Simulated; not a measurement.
# Relaxation around B on the P site in AlPO₄

B on the P site in AlPO₄, a crystal with space group P3₁21: neutral, in a supercell of 72 atoms. The atoms were relaxed with PBEsol.

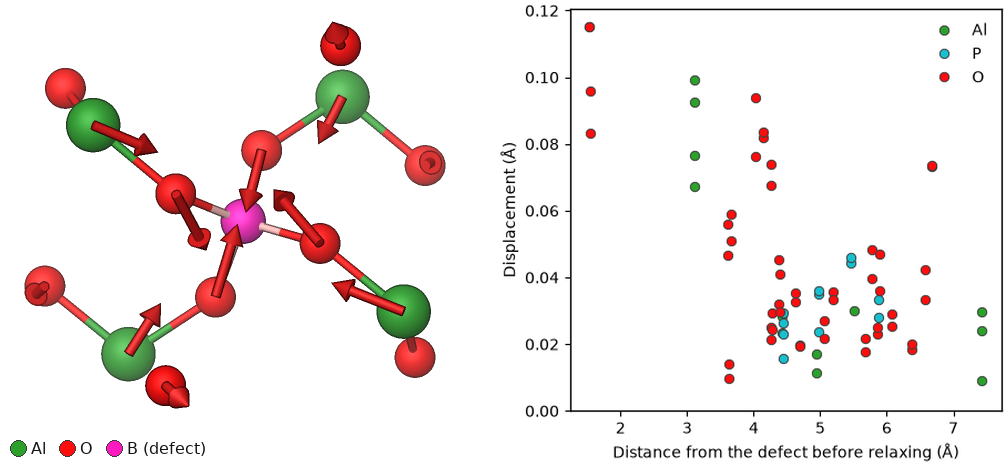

Left: the surroundings of the defect before relaxing, with arrows 13 times as long as the displacements. Right: how far each other atom moves.

The nearest neighbours of the B atom are four O. Their distance from it shrinks from 1.54 to 1.45 Å on average. The largest displacement of another atom is 0.12 Å; beyond 5.0 Å, half the shortest distance between a defect and its periodic image, no atom moves by more than 0.08 Å.

The run (relaxation of atoms, PBEsol, Al12BP11O48, 72 atoms, k-mesh 1×1×1, cutoff 420 eV) took 2 min on 4 threads of Arm Neoverse V2, shared host.
